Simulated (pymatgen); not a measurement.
# X-ray powder lines of SiC

SiC is hexagonal, space group P6₃mc (No. 186). The X-ray powder pattern was calculated from the crystal structure from 0° to 90° for Cu Kα radiation (1.5418 Å) (kinematic theory, neutral, spherical atoms, B factors of 1.6 to 1.9 Å²). Lines under 0.5 % of the strongest are left out.

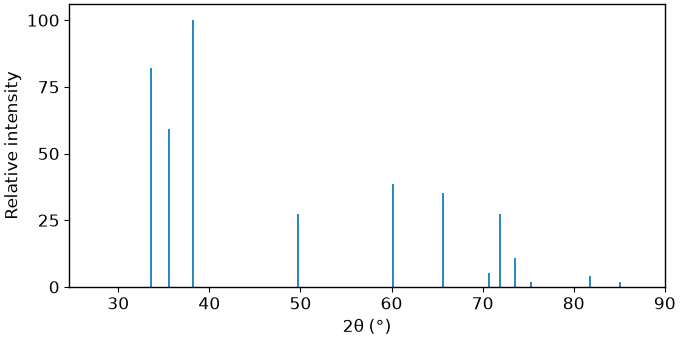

**Which spacing of lattice planes gives the strongest line?** d = λ / (2 sin θ) = 1.5418 / (2 × sin 19.100°) = 2.356 Å; the planes are (101).

**Where would the line at 71.89° stand with Co Kα radiation (1.79026 Å)?** The spacing stays at 1.313 Å, so sin θ = 1.79026 / (2 × 1.313) = 0.6817 and 2θ = 85.9°.

**(100) stands at 33.64° and (002) at 35.57°. What are a and c of this hexagonal cell?** (100) gives a = d√(4(h² + hk + k²)/3) = 2.664 × 1.155 = 3.08 Å; (002) gives c = 2d = 2 × 2.524 = 5.05 Å.

**How many lines reach a fifth of the strongest?** Seven: at 33.6°, 35.6°, 38.2°, 49.8°, 60.2°, 65.6° and 71.9°.

Run time: 5.6 s on 1 thread of Arm Neoverse N1, shared host (pymatgen, X-ray powder pattern, SiC).
